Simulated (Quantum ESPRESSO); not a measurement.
**How CaF2 (Fm-3m) screens a charge (Quantum ESPRESSO)**

Aim: the relaxed cell of CaF2 (Fm-3m) and its electronic and static dielectric tensors, which screen a charged defect from its periodic copies.

Main program and level: Quantum ESPRESSO 7.5; Quantum ESPRESSO plane-wave DFT, PBEsol, GBRV 1.5 PBEsol potentials.

**What experiment says.**

For CaF2, fluorite (Bridgman-grown crystal machined into a cylinder, 15 K), “Microwave characterisation of CaF2 at cryogenic temperatures using a dielectric resonator technique” (2012, arxiv:1209.0110) gives, by TE011 dielectric resonator: static dielectric constant (real relative permittivity at 29.25 GHz, 15 K) 6.483 ± 0.026 [Microwave value at 29.25 GHz; abstract gives 6.484 at 15 K; uncertainty dominated by …].

Most raw output is cut from this account.

## 1. Set-up

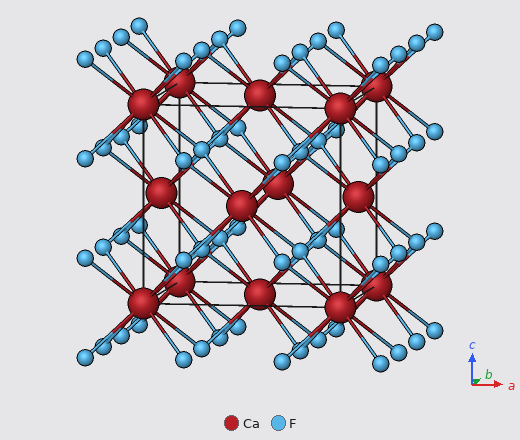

The starting structure, seen slightly off an axis (calcium red, fluorine blue). This picture shows the conventional cell, with its axes. Some periodic images of atoms are drawn too.

## 2. Relaxing cell and atoms

Linear response needs a structure at rest, so cell and atoms are relaxed first, and a last SCF run takes the basis of the final cell.

File pw.in:

```
&CONTROL
  calculation = 'vc-relax'
  prefix = 'pwscf'
  outdir = './tmp'
  pseudo_dir = './pseudo'
  tprnfor = .true.
  tstress = .true.
  disk_io = 'low'
  nstep = 70
  forc_conv_thr = 0.00019
  etot_conv_thr = 0.0001
/
&SYSTEM
  ibrav = 0
  nat = 3
  ntyp = 2
  ecutwfc = 40
  ecutrho = 324
  nbnd = 16
  occupations = 'fixed'
/
&ELECTRONS
  conv_thr = 3d-09
  electron_maxstep = 100
  mixing_beta = 0.5
/
&IONS
  ion_dynamics = 'bfgs'
/
&CELL
  press_conv_thr = 0.3
/
ATOMIC_SPECIES
Ca    40.0780 ca_pbesol_v1.uspp.F.UPF
F     18.9984 f_pbesol_v1.4.uspp.F.UPF
CELL_PARAMETERS angstrom
   0.0000000000    2.7580260000    2.7580260000
   2.7580260000    0.0000000000    2.7580260000
   2.7580260000    2.7580260000    0.0000000000
ATOMIC_POSITIONS crystal
Ca     0.0000000000    0.0000000000    0.0000000000
F      0.7500000000    0.7500000000    0.7500000000
F      0.2500000000    0.2500000000    0.2500000000
K_POINTS automatic
8 8 8 0 0 0
```

On the command line:

```bash
$ OMP_NUM_THREADS=1 mpirun -n 8 pw.x -nk 8 -in pw.in > pw.out
```

Run time: 9.7 s. Hardware: 8 MPI ranks of Arm Neoverse V2, shared host; peak memory 0.59 GiB.

The volume goes from 41.96 to 39.72 Å³, a change of -5.3 %.

## 3. Response to a field and to displacements

After an SCF run on the relaxed cell, ph.x solves the response to a uniform field (electronic tensor, Born charges) and to each displacement at the zone centre; dynmat.x imposes the sum rule and adds the polar modes' share, which gives the static tensor.

File pw.in:

```
&CONTROL
  calculation = 'scf'
  prefix = 'pwscf'
  outdir = './tmp'
  pseudo_dir = './pseudo'
  tprnfor = .true.
  disk_io = 'low'
/
&SYSTEM
  ibrav = 0
  nat = 3
  ntyp = 2
  ecutwfc = 40
  ecutrho = 324
  nbnd = 16
  occupations = 'fixed'
/
&ELECTRONS
  conv_thr = 3d-09
  electron_maxstep = 100
  mixing_beta = 0.5
/
ATOMIC_SPECIES
Ca    40.0780 ca_pbesol_v1.uspp.F.UPF
F     18.9984 f_pbesol_v1.4.uspp.F.UPF
CELL_PARAMETERS angstrom
   0.0000000000    2.7079922612    2.7079922612
   2.7079922612    0.0000000000    2.7079922612
   2.7079922612    2.7079922612    0.0000000000
ATOMIC_POSITIONS crystal
Ca     0.0000000000    0.0000000000    0.0000000000
F      0.7500000000    0.7500000000    0.7500000000
F      0.2500000000    0.2500000000    0.2500000000
K_POINTS automatic
8 8 8 0 0 0
```

File ph.in:

```
dielectric tensors
&INPUTPH
  prefix = 'pwscf'
  outdir = './tmp'
  tr2_ph = 1d-15
  epsil = .true.
  trans = .true.
  fildyn = 'dyn'
  alpha_mix(1) = 0.5
/
0.0 0.0 0.0
```

File dynmat.in:

```
&INPUT
  fildyn = 'dyn'
  asr = 'crystal'
  lperm = .true.
/
```

On the command line:

```bash
$ OMP_NUM_THREADS=1 mpirun -n 8 pw.x -nk 8 -in pw.in > pw.out
$ OMP_NUM_THREADS=1 mpirun -n 8 ph.x -nk 8 -in ph.in > ph.out
$ OMP_NUM_THREADS=1 dynmat.x -in dynmat.in > dynmat.out
```

Run time: 51 s. Hardware: 8 MPI ranks; peak memory 0.76 GiB; 6.8 min of CPU time.

dynmat.x ends with

```
# mode   [cm-1]    [THz]      IR
    1     -0.00   -0.0000    0.0000
    2     -0.00   -0.0000    0.0000
    3      0.00    0.0000    0.0000
    4    251.32    7.5345    6.6403
    5    251.32    7.5345    6.6403
    6    251.32    7.5345    6.6403
    7    320.53    9.6093    0.0000
    8    320.53    9.6093    0.0000
    9    320.53    9.6093    0.0000

Electronic dielectric permittivity tensor (relative, adimensional)
         2.315679    0.000000   -0.000000
         0.000000    2.315679   -0.000000
        -0.000000   -0.000000    2.315679

 ... with zone-center polar mode contributions
         7.961143    0.000000    0.000000
         0.000000    7.961143    0.000000
         0.000000   -0.000000    7.961143
```

Electronic dielectric tensor:

```
2.32 0.00 0.00
0.00 2.32 0.00
0.00 0.00 2.32
```

Static dielectric tensor:

```
7.96 0.00 0.00
0.00 7.96 0.00
0.00 0.00 7.96
```

Optical modes at the zone centre without the long-range field (cm⁻¹): 251, 251, 251, 321, 321, 321.

## 4. Summary of results

```json
{"electronic dielectric constant, mean": "2.32", "static dielectric constant, mean": "7.96", "lowest optical mode": "251 cm⁻¹", "highest optical mode without the long-range field": "321 cm⁻¹"}
```

**Reading.** The electrons alone screen by 2.32 on average and the ions raise this to 7.96, so the ions give 71 % of the static constant. All optical modes are real, so the cell is stable against zone-centre distortions; other wavevectors weren't tested. A semilocal functional tends to give too large an electronic constant, the mesh wasn't converged for it, and all is harmonic and at 0 K.

Calculation against experiment:

```
                                       quantity  measured  PBEsol GBRV, Quantum ESPRESSO
static dielectric constant (mean of the tensor)     6.483                 7.96 (+22.8 %)
```

Measured values from arxiv:1209.0110 (2012).

Verdict: The static dielectric constant is off by +22.8 %: fair agreement. The grades are ours: good and fair within 10 and 25 % for the static dielectric constant. Zero-point motion and thermal motion (measured at up to 15 K) are not in the computed static dielectric constant.

[Logs are printed without paths, hosts, clocks, repeated set-up lines and the standing remarks that a program may print on its own settings, such as how far it seeks lower states.]

[Hosts, paths, dates, database ids (printed as entryN), source tags and the programs' standing remarks are cut or masked in the printed files.]
